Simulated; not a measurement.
# ReS2 (layers cut from the bulk crystal): the gap up the ladder of methods, part 2 of 2

Which level of theory is worth its cost for the gap of ReS2 (layers cut from the bulk crystal)?

Density functionals, hybrids and G0W0, plane waves, PAW. Known limits of the many-body steps: not at the basis limit; coarse mesh for a sheet; no spin polarisation; d states lean on the start; no spin-orbit coupling.

So far. Step 5 (HSE06 on the 3×3×1 mesh): The gap stands +0.63 eV against PBE. Step 6 (PBE0 on the 3×3×1 mesh): The gap stands +1.32 eV against PBE.

In doubt: masses and optical values from hybrid runs of this build are listed as unsure (step 8), which bears on the screening that GW takes from such a start.

### Step 7. G0W0@PBE, 3×3×1 mesh, 1602 empty bands, screening to 75 eV, PAW set soft_1 files

Now the one-shot GW correction: screening in the RPA, then the self-energy of the levels asked for. This step takes PAW set soft_1 files.

This step: G0W0 on PBE, plane waves, PAW; PAW set soft_1.

input.yaml

```yaml
crystal:
  lattice:
    - [6.357665358, -0.0033767566, 0.0]
    - [3.1190911668, 5.6574047747, 0.0]
    - [0.0, 0.0, 30.2]
  atoms:
    - { symbol: S, position: [0.3582683423, 0.7692635597, 0.4419683551] }
    - { symbol: S, position: [0.8957908131, 0.7245980455, 0.4478436951] }
    - { symbol: S, position: [0.8586218764, 0.263152861, 0.4549781109] }
    - { symbol: S, position: [0.395811389, 0.2329638561, 0.4604979268] }
    - { symbol: Re, position: [0.6518401096, 0.6405335474, 0.4982297783] }
    - { symbol: Re, position: [0.2240202838, 0.6145324422, 0.4995560248] }
    - { symbol: Re, position: [0.2011098174, 0.042763961, 0.5004439227] }
    - { symbol: Re, position: [0.7732895946, 0.0167629048, 0.5017704558] }
    - { symbol: S, position: [0.0293191229, 0.4243345861, 0.5395020861] }
    - { symbol: S, position: [0.5665070909, 0.3941453228, 0.5450222655] }
    - { symbol: S, position: [0.5293389274, 0.9327025765, 0.552156292] }
    - { symbol: S, position: [0.0668624227, 0.8880363369, 0.5580316449] }
  periodic: [true, true, false]
kpoints:
  mp_grid: { grid: [3, 3, 1] }
hamiltonian:
  xc: pbe
  pseudopotentials: { kind: paw, paw: { folder: soft_1 } }
scf:
  occupations: { method: fixed }
  convergence: { dr2_threshold: 1.0e-10 }
gw:
  n_empty_bands: 1602
  ecut_chi: 75.0
  qp_bands: [v4, c4]
  qp_kpoints: band_edges
  screening: { model: contour_deformation }
```

The run is started by

```sh
dft run input.yaml --threads 3 --pin off --max-ram 92160MiB --backend cuda --events-out ev --progress --plain --runs-dir out --devices 1 --max-vram 13GiB
```

Numbers of over 12 decimals in the logs are rounded to 6 here.

Log:

```text
[...]
GPUs: using 1 of 1 available (devices: 1).
[...]
GPU FFT provider: cuFFT
GPU libraries: cuBLAS 13.8.2, cuFFT 12.4.0, cuSOLVER 12.3.4
Crystal: 12 atoms, lattice volume = 1086.548 Å³
Basis set: ecut = 420 eV, 21233 PW (Γ)
Bands: 66, of which v1, the nominal top of the filled ones, is band 54 counted from 1 (53 counted from 0)
Symmetry: 2 space group operations
[...]
k-points: 5 of 9
[...]
0    58     -3.4995   -18.4965    -3.6100   -22.8379  0.7207    -2.7488    -2.7681  root
[...]
4    55     -4.0627   -16.7301    -3.2688   -20.6727  0.7298    -3.3755    -3.3888  root
     4    56     -3.9643   -15.4390    -3.4261   -19.5269  0.7312    -3.2894    -3.3025  root
     4    57     -3.6945   -15.2958    -3.3848   -19.3280  0.7293    -3.0340    -3.0471  root
     4    58     -3.4950   -15.6440    -3.6129   -19.9338  0.7280    -2.8023    -2.8182  root
[key lines of the parts left out:]
SCF converged after 15 iterations
Free energy (F): -50700.627820 eV
Fermi energy:    -5.795193 eV
```

Wall time 83 s (1 × NVIDIA H100 80GB HBM3 (shared by 6 runs) with 3 threads of AMD EPYC 7R13 (Zen 3), shared host); peak memory 6.5 GiB.

This step gave:

* bands summed: 1656
* plane waves in the screening matrix: 1613
* G0W0 gap on the mesh: 2.259 eV
* k of the valence top: 0, 0, 0
* k of the conduction bottom: 0, 0, 0
* starting gap on the mesh: 1.470 eV
* least direct G0W0 gap on the computed points: 2.259 eV

The gap on the mesh goes from 1.47 eV to 2.26 eV, a correction of +0.79 eV. Between the two edge states, bare exchange in place of the xc potential would open the gap by 5.06 eV, and correlation takes back 4.27 eV.

### Step 8. G0W0@HSE06, 3×3×1 mesh, 744 empty bands, screening to 45 eV, PAW set soft_1 files

The same correction from a different start measures what one shot leaves open. Bands and cutoff are not those of the step before, so part of the change comes from them.

This step: G0W0 on HSE06, plane waves, PAW; PAW set soft_1.

Edit input.yaml of step 7 so:

```diff
@@ -22,3 +22,3 @@
 hamiltonian:
-  xc: pbe
+  xc: hse06
   pseudopotentials: { kind: paw, paw: { folder: soft_1 } }
@@ -26,6 +26,5 @@
   occupations: { method: fixed }
-  convergence: { dr2_threshold: 1.0e-10 }
 gw:
-  n_empty_bands: 1602
-  ecut_chi: 75.0
+  n_empty_bands: 744
+  ecut_chi: 45.0
   qp_bands: [v4, c4]
```

Log:

```text
[...]
GPUs: using 1 of 1 available (devices: 1).
[...]
GPU FFT provider: cuFFT
GPU libraries: cuBLAS 13.8.2, cuFFT 12.4.0, cuSOLVER 12.3.4
Crystal: 12 atoms, lattice volume = 1086.548 Å³
Basis set: ecut = 420 eV, 21233 PW (Γ)
Bands: 66, of which v1, the nominal top of the filled ones, is band 54 counted from 1 (53 counted from 0)
Symmetry: 2 space group operations
[...]
k-points: 5 of 9
[...]
0    57     -3.4605   -17.0544    -3.0418   -21.0172  0.7629    -2.5204    -2.5395  root
     0    58     -3.3209   -18.2925    -3.1715   -22.4101  0.7606    -2.3538    -2.3748  root
[...]
4    55     -3.9491   -16.7475    -2.8499   -20.5107  0.7688    -3.0191    -3.0357  root
     4    56     -3.7927   -15.3535    -3.0045   -19.2072  0.7701    -2.9292    -2.9437  root
     4    57     -3.5189   -15.1388    -2.9658   -18.9402  0.7692    -2.6688    -2.6834  root
     4    58     -3.2766   -15.5221    -3.1308   -19.4976  0.7666    -2.4159    -2.4319  root
[key lines of the parts left out:]
Free energy (F): -50709.207874 eV
Fermi energy:    -6.340857 eV
```

Elapsed: 6.8 min, on 1 × NVIDIA H100 80GB HBM3 (shared by 6 runs) with 3 threads; peak memory 4.2 GiB.

This step gave:

| Property | Result |
| --- | --- |
| bands summed | 798 |
| plane waves in the screening matrix | 761 |
| G0W0 gap on the mesh | 2.575 eV |
| k of the valence top | 0, 0, 0 |
| k of the conduction bottom | 0, 0, 0 |
| starting gap on the mesh | 2.091 eV |
| least direct G0W0 gap on the computed points | 2.575 eV |

Against the run with 3×3×1 mesh, 1602 empty bands, screening to 75 eV, PAW set soft_1 files on PBE, the gap moves by +0.32 eV, while the start moved by +0.62 eV.

### Step 9. The ladder

Times are wall times on 1 × NVIDIA H100 80GB HBM3 (shared by 6 runs) with 3 threads of AMD EPYC 7R13 (Zen 3), shared host, good to a factor of about two. G0W0 rows are gaps on the mesh, lowered by the amount that the mesh misses the start's edges, a rough step that assumes the same correction there, and left as they are where G0W0 moved an edge. Each GW time includes its own self-consistent start, and the row with a band path holds that path's cost.

```csv
level,mesh,"empty bands, cutoff",gap (eV),least direct gap (eV),time
PBE,3×3×1,-,1.45,1.47,10 s
PBE+SOC,6×6×1,-,1.34,1.35,25 s
r2SCAN,6×6×1,-,1.57,1.59,17 s
HSE06,3×3×1,-,2.08,2.09,61 s
PBE0,3×3×1,-,2.77,2.78,58 s
G0W0@PBE,3×3×1,"1602, 75 eV",2.24,-,83 s
G0W0@HSE06,3×3×1,"744, 45 eV",2.56,-,6.8 min
```

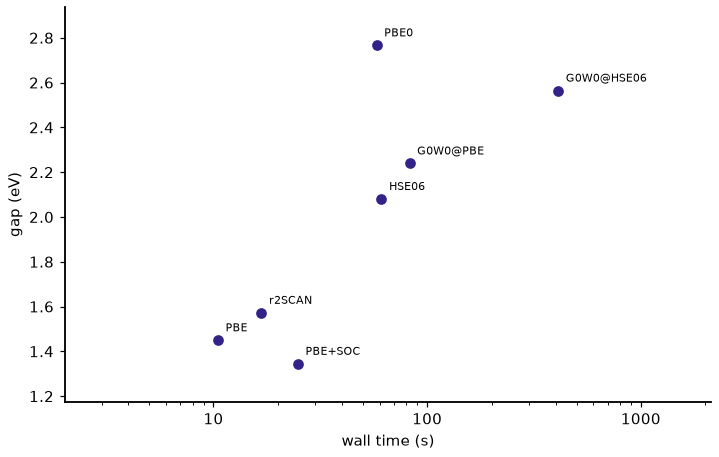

Gap against wall time for each level.

### Step 10. What came out

```yaml
pbe: 1.45 eV
pbe_soc: 1.34 eV
r2scan: 1.57 eV
hse06: 2.08 eV
pbe0: 2.77 eV
g0w0_pbe: 2.24 eV (1656 bands)
g0w0_hse06: 2.56 eV (798 bands)
how_g0w0_is_read: gap on the mesh, lowered by the amount that the mesh misses the start's edges, a rough step that assumes the same correction there
known_limits: not at the basis limit; coarse mesh for a sheet; no spin polarisation; d states lean on the start; no spin-orbit coupling
```

What this shows: The lowest rung within 0.25 eV of G0W0@PBE is HSE06 (2.08 eV), though that yardstick moves with the start of G0W0. Of the functionals, HSE06 lies nearest G0W0@PBE (−0.16 eV). The G0W0 values span 0.33 eV over their starting points, which themselves span 0.63 eV; the highest and lowest are at different counts of bands, so the spread is not like for like. PBE0 lies 0.69 eV above HSE06, from the long-range exchange that HSE06 screens away. Spin-orbit coupling changes the PBE gap by −0.11 eV; only rows marked SOC hold it. The G0W0 rows differ in bands and cutoff, so their differences hold a basis part of either sign. Bands and cutoff are finite, so the gap is not at the basis limit. The miss can reach some tenths of an eV and take either sign; the mesh is an error of its own. The mesh in the plane is coarse for a sheet; gap and any exciton binding can still move on denser ones. The runs have no spin polarisation. For a closed low-spin shell that is the natural state; where a d or f shell is open it is a constraint, and the gap is then not the crystal's own. With d states at the gap, one-shot GW leans hard on its start.

[Paths, hosts, dates, memory and timing lines, banners, echoed tables and standing remarks are left out of the program output.]

[Logs are printed without paths, hosts, clocks, repeated set-up lines and the standing remarks that a program may print on its own settings, such as how far it seeks lower states.]

[Runs of the session that timed out or met a known fault of the program may be left out.]

[Cells called generated may have been cut or substituted from an entry of the Crystallography Open Database or the Materials Project.]

[Hosts, paths, dates, database ids (printed as entryN), source tags and the programs' standing remarks are cut or masked in the printed files.]
